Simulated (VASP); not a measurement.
# Lattice of In2Ni3S2 across functionals and dispersion corrections, part 4 of 4

How close do the usual functionals, with and without dispersion, come to the cell of In2Ni3S2? The start is a computed cell from the Materials Project.

VASP 6.6.1, plane waves and PAW; the level of theory is named at each step.

So far. Step 6 (Relaxation with BLYP + D3(BJ)): It ends at 16.24 Å³/atom, +1.0 % from the start, with 0.02 GPa left. The conventional cell has a = 5.439 and c = 13.314 Å. Step 7 (Relaxation with optB88-vdW): It ends at 16.61 Å³/atom, +3.3 % from the start, with -0.06 GPa left. The conventional cell has a = 5.446 and c = 13.574 Å.

## Step 8: Relaxation with SCAN

This step: SCAN, spin-polarised from a ferromagnetic start; plane waves and PAW (In_d, Ni, S) (VASP 6.6.1).

SCAN adds the kinetic-energy density; it is numerically more delicate than r2SCAN.

File INCAR:

```
SYSTEM = In2Ni3S2
PREC = Accurate
ENCUT = 520
EDIFF = 1E-06
NELM = 100
ISMEAR = -1
SIGMA = 0.05
LREAL = .FALSE.
ALGO = Normal
METAGGA = SCAN
LASPH = .TRUE.
NBANDS = 47
ISPIN = 2
MAGMOM = 0 0 1 1 1 0 0
LMAXMIX = 4
LORBIT = 11
LWAVE = .FALSE.
LCHARG = .FALSE.
KPAR = 8
IBRION = 2
NSW = 60
ISIF = 3
EDIFFG = -0.01
```

File POSCAR:

```
In2Ni3S2
1.0
    2.6888421947      1.5524037649      4.4940345138
   -2.6888421947      1.5524037649      4.4940345138
    0.0000000000     -3.1048075299      4.4940345138
In Ni S
2 3 2
Direct
    0.5000000000      0.5000000000      0.5000000000
    0.0000000000      0.0000000000      0.0000000000
    0.5000000000      0.0000000000      0.0000000000
    0.0000000000      0.5000000000      0.0000000000
    0.0000000000      0.0000000000      0.5000000000
    0.7230808100      0.7230808100      0.7230808100
    0.2769191900      0.2769191900      0.2769191900
```

File KPOINTS:

```
Automatic mesh
0
Gamma
6 6 6
0 0 0
```

Potentials, in the order of the species: In_d, Ni and S (PBE family, release 64).

On the command line:

```sh
mpirun -np 8 vasp_std
```

What it wrote:

```text
[... set-up lines as in an earlier step ...]
 entering main loop
       N       E                     dE             d eps       ncg     rms          rms(c)
DAV:   1     0.555153345461E+03    0.55515E+03   -0.30356E+04  6032   0.196E+03
DAV:   2    -0.551731842638E+02   -0.61033E+03   -0.58174E+03  6016   0.472E+02
DAV:   3    -0.146040039681E+03   -0.90867E+02   -0.87136E+02  6500   0.193E+02
DAV:   4    -0.151658739245E+03   -0.56187E+01   -0.55520E+01  7154   0.469E+01
[...]
DAV:  28    -0.137569421009E+03    0.99149E-05   -0.18924E-06  3331   0.148E-02    0.744E-04
DAV:  29    -0.137569422816E+03   -0.18064E-05   -0.58128E-07  3302   0.650E-03    0.817E-04
DAV:  30    -0.137569422635E+03    0.18094E-06   -0.14624E-07  3302   0.297E-03
   1 F= -.13756942E+03 E0= -.13755560E+03  d E =-.137569E+03  mag=     0.1932
[... from here on, the cycles between the ionic steps are left out ...]
   2 F= -.13756898E+03 E0= -.13755509E+03  d E =0.444499E-03  mag=     0.0527
   3 F= -.13757317E+03 E0= -.13755892E+03  d E =-.374698E-02  mag=     0.0486
   4 F= -.13757317E+03 E0= -.13755898E+03  d E =-.374438E-02  mag=     0.0439
   5 F= -.13757390E+03 E0= -.13755965E+03  d E =-.734956E-03  mag=     0.0396
   6 F= -.13757395E+03 E0= -.13755967E+03  d E =-.779303E-03  mag=     0.0352
[...]
reached required accuracy - stopping structural energy minimisation
```

It took 16 min on 8 MPI ranks of AMD EPYC 9R45, shared host; peak memory 4.2 GiB.

OUTCAR, selected parts (step 8):

```text
  Total       -0.0025612     -0.0025612      0.0151543      0.0000000     -0.0000000      0.0000000
  in kB       -0.0369310     -0.0369310      0.2185181      0.0000000     -0.0000000      0.0000000
  external PRESSURE =       0.0482187 kB  Pullay stress =       0.0000000 kB

 POSITION                                       TOTAL-FORCE (eV/Angst)
 -----------------------------------------------------------------------------------
      0.00000     -0.00000      6.73525        -0.000000      0.000000      0.000000
      0.00000      0.00000      0.00000         0.000000      0.000000      0.000000
      1.33636      0.77155      2.24508         0.000000      0.000000      0.000000
     -1.33636      0.77155      2.24508         0.000000      0.000000      0.000000
      0.00000     -1.54309      2.24508         0.000000      0.000000     -0.000000
      0.00000     -0.00000      9.73652         0.000000     -0.000000      0.003444
      0.00000     -0.00000      3.73398        -0.000000      0.000000     -0.003444
 -----------------------------------------------------------------------------------
    total drift:                               -0.000000      0.000000     -0.000000

  FREE ENERGIE OF THE ION-ELECTRON SYSTEM (eV)
  ---------------------------------------------------
  free  energy   TOTEN  =      -137.5739463164 eV

  energy  without entropy=     -137.5453955157  energy(sigma->0) =     -137.55967092

 magnetization (x)
# of ion       s       p       d       tot
------------------------------------------
    1        0.001  -0.001   0.000   0.000
    2        0.000   0.000  -0.000   0.000
    3        0.000  -0.000   0.010   0.010
    4        0.000  -0.000   0.010   0.010
    5        0.000  -0.000   0.010   0.010
    6        0.000   0.001   0.000   0.001
    7        0.000   0.001   0.000   0.001
--------------------------------------------------
tot          0.002   0.001   0.029   0.032

[... 2 parts as in an earlier step ...]

[... 2 further parts left out ...]
[key lines of the parts left out:]
E-fermi :   8.5787
```

It ends at 15.87 Å³/atom, -1.3 % from the start, with 0.00 GPa left. The conventional cell has a = 5.345 and c = 13.471 Å.

## Step 9: The cells as a table

This step: relaxed cells at several levels; plane waves and PAW (VASP 6.6.1).

No new run; the numbers come from the runs before.

Lengths are those of the conventional cell; cost is the wall time of each run, as given at its step, times its ranks, without the set-up around it. Results by level, by row:

| level | volume (Å³/atom) | change from the start (%) | a (Å) | c (Å) | largest site moment (μB) | cost (core minutes) |
| --- | --- | --- | --- | --- | --- | --- |
| LDA | 15.17 | -5.7 | 5.27 | 13.25 | 0 | 28.3 |
| PBEsol | 15.63 | -2.8 | 5.321 | 13.39 | 0 | 27.5 |
| r2SCAN | 16.09 | 0.1 | 5.379 | 13.49 | 0.004 | 58 |
| r2SCAN + rVV10 | 15.85 | -1.4 | 5.348 | 13.44 | 0 | 119 |
| BLYP + D3(BJ) | 16.24 | 1 | 5.439 | 13.31 | 0 | 32.4 |
| optB88-vdW | 16.61 | 3.3 | 5.446 | 13.57 | 0 | 98.3 |
| SCAN | 15.87 | -1.3 | 5.345 | 13.47 | 0.01 | 130 |

## Step 10: What came out

```yaml
volume_lda: 15.17 Å³/atom
volume_pbesol: 15.63 Å³/atom
volume_r2scan: 16.09 Å³/atom
volume_r2scan_rvv10: 15.85 Å³/atom
volume_blyp_d3_bj: 16.24 Å³/atom
volume_optb88_vdw: 16.61 Å³/atom
volume_scan: 15.87 Å³/atom
```

For In2Ni3S2 the levels give volumes between 15.17 Å³/atom (LDA) and 16.61 Å³/atom (optB88-vdW), a spread of 9.5 %, while the cost of the finished runs spans a factor of 4.7. Within 1 % of experiment on every length: r2SCAN, r2SCAN + rVV10 and SCAN. The nearest is r2SCAN. Thermal and zero-point expansion, often some tenths of a per cent in length, bear on this order: with the measured lengths lowered by an assumed 0.4 % the nearest becomes SCAN. The costs hold the number of ionic steps as well as the price of the functional. All runs lost the moments they were started with, so they describe a non-magnetic state; an order that doesn't fit this cell would change the volume. Adding rVV10 to r2SCAN changes the volume by -1.5 % (a by -0.6 % and c by -0.4 %). Within 0.02 Å all end in space group R-3m; the runs can't lower the symmetry of the start. Only the typed magnetic starts were tried, so the magnetic ground state may differ and with it the other results. Each is a single relaxation on the plane waves of the start cell, so larger changes of volume carry a basis-set error that was not tested here.

Computed beside measured:

| quantity | measured | LDA | PBEsol | r2SCAN | r2SCAN + rVV10 | BLYP + D3(BJ) | optB88-vdW | SCAN |
| --- | --- | --- | --- | --- | --- | --- | --- | --- |
| lattice constant a (Å) | 5.37 | 5.270 (-1.9 %) | 5.321 (-0.9 %) | 5.379 (+0.2 %) | 5.348 (-0.4 %) | 5.439 (+1.3 %) | 5.446 (+1.4 %) | 5.345 (-0.5 %) |
| lattice constant c (Å) | 13.53 | 13.247 (-2.1 %) | 13.390 (-1.0 %) | 13.487 (-0.3 %) | 13.437 (-0.7 %) | 13.314 (-1.6 %) | 13.574 (+0.3 %) | 13.471 (-0.4 %) |

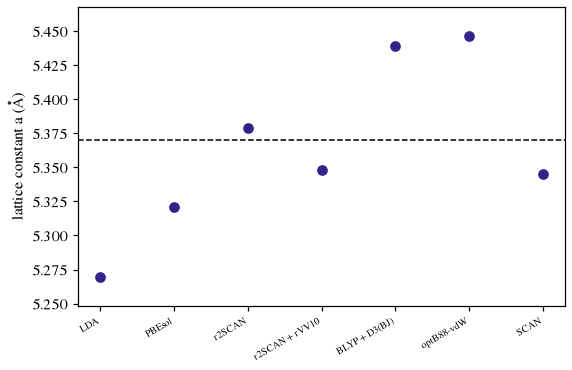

The lattice constant a by level; the dashed line is the measured value.

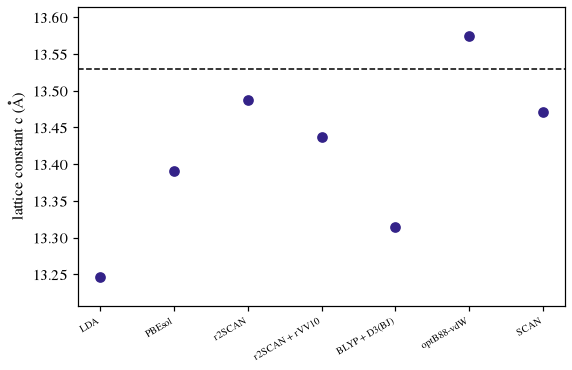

The lattice constant c by level; the dashed line is the measured value.

Measured values from arxiv:2402.10096 (2024).

**Verdict.** For the lattice constant a, of the levels listed nearest comes r2SCAN (+0.2 %) and farthest LDA (-1.9 %). For the lattice constant c, of the levels listed nearest comes r2SCAN (-0.3 %) and farthest LDA (-2.1 %). The magnetic state of these runs (no moments) need not be that of the sample, so the match is not graded. For lattice constants the calculation has a static lattice, without zero-point motion or thermal expansion (measured at up to 300 K).

[Lines on the potential files, build, host, timing and source positions are cut from VASP's logs without a mark.]

[Logs are printed without paths, hosts, clocks, repeated set-up lines and the standing remarks that a program may print on its own settings, such as how far it seeks lower states.]

[Hosts, paths, dates, database ids (printed as entryN), source tags and the programs' standing remarks are cut or masked in the printed files.]

[A measured line is paired with the nearest computed mode of its activity, which favours agreement.]

[In band tables of VASP the shares of atoms and orbitals are scaled to a sum of 1 inside the atoms' spheres.]
